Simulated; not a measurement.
# Debugging a many-body input for MgSiP2 (I-42d)

A first try at the G0W0 gap of MgSiP2 (I-42d), what the program said, and an input that works.

Program: an electronic-structure code. Level of theory: G0W0 on LDA, plane waves, PAW; PAW set soft_1. Results are calculated unless marked as measured.

**1. The structure**

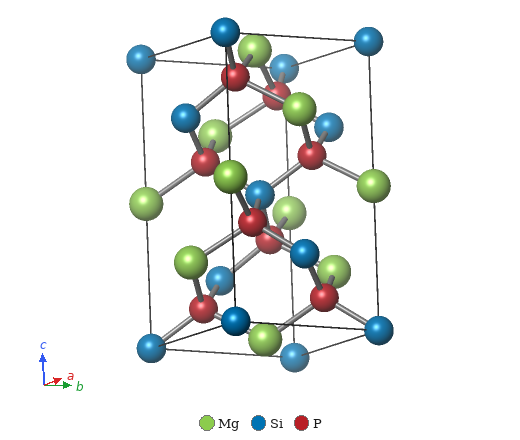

The starting structure, seen from a free direction (magnesium green, silicon blue, phosphorus red). This picture shows the conventional cell, with its axes. Bonds to atoms that aren't drawn are left out. Some periodic images of atoms are drawn too.

As a file:

```cif
data_structure
_symmetry_space_group_name_H-M 'I-42d'
_symmetry_Int_Tables_number 122
_cell_length_a 5.7210
_cell_length_b 5.7210
_cell_length_c 10.0950
_cell_angle_alpha 90.000
_cell_angle_beta 90.000
_cell_angle_gamma 90.000
_cell_volume 330.41
loop_
_atom_site_label
_atom_site_type_symbol
_atom_site_symmetry_multiplicity
_atom_site_Wyckoff_symbol
_atom_site_fract_x
_atom_site_fract_y
_atom_site_fract_z
_atom_site_occupancy
Mg1 Mg 4 b 0.50000 0.50000 0.00000 1
Si1 Si 4 a 0.00000 0.00000 0.00000 1
P1 P 8 d 0.20788 0.25000 0.12500 1
```

Geometry: measured cell, ions relaxed with LDA. The runs that relaxed it are not among those shown.

**2. First try**

File input.yaml:

```yaml
crystal:
  lattice:
    - [-2.8605, 2.8605, 5.0475]
    - [2.8605, -2.8605, 5.0475]
    - [2.8605, 2.8605, -5.0475]
  atoms:
    - { symbol: Mg, position: [0.5, 0.5, 0.0] }
    - { symbol: Mg, position: [0.25, 0.75, 0.5] }
    - { symbol: Si, position: [0.0, 0.0, 0.0] }
    - { symbol: Si, position: [0.75, 0.25, 0.5] }
    - { symbol: P, position: [0.375, 0.3328759086, 0.4578759086] }
    - { symbol: P, position: [0.6671240914, 0.125, 1.0421240914] }
    - { symbol: P, position: [0.875, 0.9171240914, 0.5421240914] }
    - { symbol: P, position: [0.0828759086, 0.625, -0.0421240914] }
kpoints:
  mp_grid: { grid: [1, 1, 1] }
hamiltonian:
  xc: lda
  pseudopotentials: { kind: paw, paw: { folder: soft_1 }, xc_functional: pbe }
scf:
  occupations: { method: fixed }
gw:
  n_empty_bands: 174
  ecut_chi: 60
  qp_bands: [v2, c2]
  qp_kpoints: band_edges
  screening: { model: contour_deformation }
```

On the command line:

```
$ dft run input.yaml --threads 24 --pin off --max-ram 110592MiB --backend cuda --events-out ev --progress --plain --runs-dir out --devices 1 --max-vram 157GiB
```

Numbers of over 12 decimals in the logs are rounded to 6 here.

The program printed:

```text
GPUs: using 1 of 1 available (devices: 1).
Engine: dft, aarch64-unknown-linux-gnu
Pseudopotentials: kind: paw
Pseudopotential: Mg, paw, valence charge 10, recommended cutoff 420 eV (normal), soft_1/Mg.paw
Pseudopotential: Si, paw, valence charge 4, recommended cutoff 420 eV (normal), soft_1/Si.paw
Pseudopotential: P, paw, valence charge 5, recommended cutoff 420 eV (normal), soft_1/P.paw
Functional definition: SPW92
  exchange = slater_x
  correlation = pw_c
device memory: the entry about to start is reckoned to put 1.0 GiB on a device that reports 182.5 GiB free (of which the cap on the GPU budget leaves the run 157.0 GiB)
GPU FFT provider: cuFFT
GPU libraries: cuBLAS 13.8.1, cuFFT 12.4.0, cuSOLVER 12.3.2
GPU matrix products: emulated (plane waves: as basis.precision tells), large ones in fixed point in workspaces of 1.00 GiB
Crystal: 8 atoms, lattice volume = 165.204 Å³
Basis set: ecut = 420 eV, 3249 PW (Γ)
Bands: 32, of which v1, the nominal top of the filled ones, is band 24 counted from 1 (23 counted from 0)
Symmetry: 8 space group operations
Space group: I-42d (ITA 122), of the structure as read, at distance tolerance 5.5e-5 Å
k-points: 1
Non-local potential: Mg, projectors of the file, l = 0: 3, l = 1: 2, l = 2: 1
Non-local potential: Si, projectors of the file, l = 0: 2, l = 1: 2, l = 2: 1
Non-local potential: P, projectors of the file, l = 0: 2, l = 1: 2, l = 2: 1
PAW form: soft (Blöchl's): semilocal exchange-correlation on the pseudo side does not see the compensation charge
PAW frozen core: Mg, regenerated for the run's functional, and the local potential with it (the file was generated under x = pbe(κ = 0.804, μ = 0.219515), c = pbe(β = 0.066725))
PAW frozen core: Si, regenerated for the run's functional, and the local potential with it (the file was generated under x = pbe(κ = 0.804, μ = 0.219515), c = pbe(β = 0.066725))
PAW frozen core: P, regenerated for the run's functional, and the local potential with it (the file was generated under x = pbe(κ = 0.804, μ = 0.219515), c = pbe(β = 0.066725))
PAW one-centre angular grid: Mg, 110 points (default); XC on 64 Gauss nodes
PAW one-centre angular grid: Si, 110 points (default); XC on 64 Gauss nodes
PAW one-centre angular grid: P, 110 points (default); XC on 64 Gauss nodes
Initial density: superposition of atomic densities (chi_scale 0.1, normalization cell, long waves kept (reshape's long-wave potential 0.02 eV rms))
Initial wavefunctions: pseudopotential atomic-orbital guess
GPU buffer pool allocated for 91125 grid points (all kernels)
GPU transforms: local potential and band sums: pruned to the plane-wave sphere, on 45×45×45
Functional: x = slater, c = lda
SCF iter   1: F=—  HF=-7928.405318 eV  |F-HF|=—  |Δ(HF+E_count)|=         —  Δρ=4.58e-2  dr2=4.12e0  ethr=3.10e-3  ⟨swp⟩=5.0  Hψ=134  notcnv=0  defer=4
preconditioner: auto → Resta (q_TF=auto, 2.220 Å⁻¹)  ε∞=4.7  [insulator: Δε(μ)=1.670 eV  Ē_g=8.472 eV  n_scr=34 (ndim 8)  ℏωp=16.3 eV  f_vac=0.000  ε∞_Penn≈4.7]
SCF iter   2: F=—  HF=-7927.407808 eV  |F-HF|=—  |Δ(HF+E_count)|=   9.98e-1  Δρ=2.44e-2  dr2=9.97e-1  ethr=3.10e-3  ⟨swp⟩=2.0  Hψ=49  notcnv=0  defer=6
SCF iter   3: F=—  HF=-7927.146789 eV  |F-HF|=—  |Δ(HF+E_count)|=   2.61e-1  Δρ=4.00e-3  dr2=3.44e-2  ethr=2.08e-3  ⟨swp⟩=2.0  Hψ=39  notcnv=0  defer=6
SCF iter   4: F=—  HF=-7927.147032 eV  |F-HF|=—  |Δ(HF+E_count)|=   2.43e-4  Δρ=1.12e-3  dr2=1.69e-3  ethr=7.16e-5  ⟨swp⟩=3.0  Hψ=49  notcnv=0  defer=6
SCF iter   5: F=—  HF=-7927.147391 eV  |F-HF|=—  |Δ(HF+E_count)|=   3.58e-4  Δρ=2.62e-4  dr2=1.26e-4  ethr=3.53e-6  ⟨swp⟩=3.0  Hψ=60  notcnv=0  defer=6
SCF iter   6: F=—  HF=-7927.147345 eV  |F-HF|=—  |Δ(HF+E_count)|=   4.55e-5  Δρ=5.58e-5  dr2=4.38e-6  ethr=2.63e-7  ⟨swp⟩=2.0  Hψ=54  notcnv=0  defer=6
SCF iter   7: F=—  HF=-7927.147345 eV  |F-HF|=—  |Δ(HF+E_count)|=   2.82e-7  Δρ=1.28e-5  dr2=2.39e-7  ethr=9.12e-9  ⟨swp⟩=3.0  Hψ=68  notcnv=0  defer=6
SCF iter   8: F=-7927.147345 eV  HF=-7927.147345 eV  |F-HF|=1.79e-9  |Δ(HF+E_count)|=   3.98e-8  Δρ=2.22e-6  dr2=1.06e-8  ethr=2.08e-10  ⟨swp⟩=15.0  Hψ=190  notcnv=0
SCF 1 converged in 8 iterations: F = -7927.147345 eV  dr2 = 1.06e-8
[...]
device memory: the entry about to start is reckoned to put 1.2 GiB on a device that reports 182.5 GiB free (of which the cap on the GPU budget leaves the run 157.0 GiB)
NSCF: frozen V_eff on 1 k-points
[...]
device memory: the entry about to start is reckoned to put 1.4 GiB on a device that reports 182.5 GiB free (of which the cap on the GPU budget leaves the run 157.0 GiB)
NSCF: frozen V_eff on 1 k-points
G₀W₀ screening: q 1/1
G₀W₀ self-energy: k 1/1
device memory: the entry about to start is reckoned to put 0.7 GiB on a device that reports 182.4 GiB free (of which the cap on the GPU budget leaves the run 157.0 GiB)
NSCF: frozen V_eff on 1 k-points
device memory: the entry about to start is reckoned to put 0.7 GiB on a device that reports 182.4 GiB free (of which the cap on the GPU budget leaves the run 157.0 GiB)
NSCF: frozen V_eff on 1 k-points
device memory: the entry about to start is reckoned to put 0.7 GiB on a device that reports 182.4 GiB free (of which the cap on the GPU budget leaves the run 157.0 GiB)
NSCF: frozen V_eff on 1 k-points
device memory: the entry about to start is reckoned to put 0.7 GiB on a device that reports 182.4 GiB free (of which the cap on the GPU budget leaves the run 157.0 GiB)
NSCF: frozen V_eff on 1 k-points
device memory: the entry about to start is reckoned to put 0.7 GiB on a device that reports 182.4 GiB free (of which the cap on the GPU budget leaves the run 157.0 GiB)
NSCF: frozen V_eff on 1 k-points
device memory: the entry about to start is reckoned to put 0.7 GiB on a device that reports 182.4 GiB free (of which the cap on the GPU budget leaves the run 157.0 GiB)
NSCF: frozen V_eff on 1 k-points
device memory: the entry about to start is reckoned to put 0.7 GiB on a device that reports 182.4 GiB free (of which the cap on the GPU budget leaves the run 157.0 GiB)
NSCF: frozen V_eff on 1 k-points
SCF converged after 8 iterations
Free energy (F): -7927.147345 eV
Harris-Foulkes:  -7927.147345 eV  (|F-HF|=1.79e-9)
Internal energy: -7927.147345 eV  (E = F + TS)
E sigma→0 (E₀):  -7927.147345 eV
Fermi energy:    5.261074 eV
--- Per-component energies (eV) ---
  E_band       = -699.331628
  E_kinetic    = 502.901236
  E_local      = -4093.423578  (includes V_loc(G=0)·N_el)
  E_nonlocal   = 569.367449
  E_hartree    = 1429.437035
  E_xc         = -455.185470
  E_vxc        = -411.975251  (∫ρ·V_xc dr)
  E_paw        = -3646.229753  (= ΣΔE_a)
  E_vpaw       = -125.074008  (= ΣTr[D̂ρ^β])
  E_aug_tail   = -0.000197  (compensation charges beyond the density's cutoff)
  E_ewald      = -2234.953094
  E_core_change = 0.939027  (= ΣΔE_core)
  E_smearing   = -0.000000  (= −TS)
  E_closure    = 0.000000  (closes the sum)
  Σ components = -7927.147345   (vs F -7927.147345, Δ=0.00e0)
--- Band table (eV) ---
  k-point 0: bands = [... 20 lower, 3.4819, 4.9389, 4.9389, 5.2611, 6.3746, 7.4392, 7.9904, 8.9789, ... 4 higher]
--- G₀W₀: contour deformation, 7 samples at zero and on the imaginary axis and 1 off it, 1 q-point, 174 empty bands' worth ---
  eigenvalues of the whole cell's RPA ε∞ on this k-mesh (on a slab, of 1 + 4πα/V) = 18.6854, 18.6854, 18.7483; static W/v taken at q = 0 is 0.053460
  gw.qp_kpoints: band_edges: 1 of 1 stored k-point solved, in 1 pass; an edge of the gap read off the rows below is read off those points alone
    ik  band        ε_KS         Σx   Σc(E_QP)       V_xc       Z   E_QP_lin       E_QP  E_QP is
     0    23      4.9389   -16.9564     3.1002   -13.8617  0.7404     4.9443     4.9443  root
     0    24      5.2611   -16.6909     2.9471   -13.7756  0.7357     5.2929     5.2929  root
     0    25      6.3746    -4.5281    -4.7340    -9.3494  0.7553     6.4619     6.4618  root
     0    26      7.4392    -5.1985    -4.9076   -10.3436  0.7579     7.6776     7.6768  root
```

It took 1.8 s on 1 × NVIDIA GB200 with 24 threads of Arm Neoverse V2, shared host; peak memory 1.3 GiB.

The column dr2 measures how far the density is from self-consistency, as an energy; F and HF (Harris–Foulkes) agree once it is small.

**What went wrong?**

The run ended normally, though the input holds a fault or crude settings.

The fault: one k-point. One point can't sample the density or the screening of a small cell, and the band edges may lie elsewhere in the zone.

It printed a gap of 1.17 eV, which is an artefact of the settings.

**3. A better input**

G0W0 replaces the xc potential by the self-energy, built once from these orbitals. Only a window of levels is corrected, while the sums run over the empty bands that the input names. This step takes PAW set soft_1 files.

Edit input.yaml of step 2 so:

```diff
@@ -15,3 +15,3 @@
 kpoints:
-  mp_grid: { grid: [1, 1, 1] }
+  mp_grid: { grid: [4, 4, 4] }
 hamiltonian:
@@ -22,4 +22,4 @@
 gw:
-  n_empty_bands: 174
-  ecut_chi: 60
+  n_empty_bands: 161
+  ecut_chi: 57
   qp_bands: [v2, c2]
```

The program printed:

```text
GPUs: using 1 of 1 available (devices: 1).
[...]
Crystal: 8 atoms, lattice volume = 165.204 Å³
Basis set: ecut = 420 eV, 3249 PW (Γ)
Bands: 32, of which v1, the nominal top of the filled ones, is band 24 counted from 1 (23 counted from 0)
[... 1 set-up line as in the run before ...]
[...]
k-points: 13 of 64 (time reversal used)
[...]
SCF iter   1: F=—  HF=-7928.883053 eV  |F-HF|=—  |Δ(HF+E_count)|=         —  Δρ=4.28e-2  dr2=3.57e0  ethr=3.10e-3  ⟨swp⟩=5.7  Hψ=1807  notcnv=0  defer=68
[...]
SCF iter   8: F=-7927.767105 eV  HF=-7927.767105 eV  |F-HF|=4.37e-10  |Δ(HF+E_count)|=  7.84e-10  Δρ=1.81e-6  dr2=5.40e-9  ethr=2.08e-10  ⟨swp⟩=2.0  Hψ=780  notcnv=0
SCF 1 converged in 8 iterations: F = -7927.767105 eV  dr2 = 5.40e-9
[...]
0    23      4.9023   -15.6362     1.7105   -13.8529  0.7551     4.8294     4.8295  root
     0    24      5.2256   -15.4421     1.6091   -13.7792  0.7558     5.1719     5.1719  root
     0    25      6.3788    -5.5055    -3.4283    -9.3671  0.7844     6.8141     6.8121  root
     0    26      7.4325    -6.1322    -3.6842   -10.4164  0.7801     8.0372     8.0325  root
     1    23      4.3445   -14.8811     1.7960   -12.9593  0.7476     4.2185     4.2187  root
     1    24      4.7224   -15.4003     1.7919   -13.4949  0.7511     4.6087     4.6089  root
     1    25      7.1770    -5.8632    -3.6263   -10.0036  0.7795     7.6944     7.6910  root
     1    26      8.2657    -8.3551    -3.9590   -13.0940  0.7599     9.0559     9.0455  root
[...]
12    23      4.6180   -15.1318     1.9601   -12.9803  0.7447     4.4260     4.4266  root
    12    24      4.6180   -15.1318     1.9601   -12.9803  0.7447     4.4260     4.4266  root
    12    25      7.0495    -6.0666    -3.5147   -10.0697  0.7815     7.5409     7.5381  root
    12    26      7.0495    -6.0666    -3.5147   -10.0697  0.7815     7.5409     7.5381  root
[key lines of the parts left out:]
SCF converged after 8 iterations
Free energy (F): -7927.767105 eV
Fermi energy:    5.225601 eV
```

Run time: 3.6 s. Hardware: 1 × NVIDIA GB200 with 24 threads; peak memory 1.4 GiB; 12 s of CPU time.

Numbers from this step:

| Quantity | Value |
| --- | --- |
| bands summed | 185 |
| RPA ε∞ on this mesh (eigenvalues) | 8.581, 8.581, 8.830 |
| plane waves in the screening matrix | 155 |
| q-points in the mesh | 64 |
| G0W0 gap on the mesh | 1.640 eV |
| k of the valence top | 0, 0, 0 |
| k of the conduction bottom | 0, 0, 0 |
| starting gap on the mesh | 1.153 eV |
| Z at the valence top | 0.7558 |
| Z at the conduction bottom | 0.7844 |
| least direct G0W0 gap on the computed points | 1.640 eV |

The gap on the mesh goes from 1.15 eV to 1.64 eV, a correction of +0.49 eV. Between the two edge states, bare exchange in place of the xc potential would open the gap by 5.52 eV, and correlation takes back 5.04 eV.

**4. Results**

```
first try  : converged after 1.8 s
better run : G0W0 gap on the mesh 1.64 eV (4×4×4 mesh, 161 empty bands, screening to 57 eV, PAW set soft_1 files)
```

**Reading.** The second run differs in: mesh, empty bands and screening cutoff (eV). Bands and cutoff are finite, so the gap is not at the basis limit. The miss can reach some tenths of an eV and take either sign; the mesh is an error of its own.

[Paths, hosts, dates, memory and timing lines, banners, echoed tables and standing remarks are left out of the program output.]

[Logs are printed without paths, hosts, clocks, repeated set-up lines and the standing remarks that a program may print on its own settings, such as how far it seeks lower states.]

[Runs of the session that timed out or met a known fault of the program may be left out.]

[Cells called generated may have been cut or substituted from an entry of the Crystallography Open Database or the Materials Project.]

[Hosts, paths, dates, database ids (printed as entryN), source tags and the programs' standing remarks are cut or masked in the printed files.]
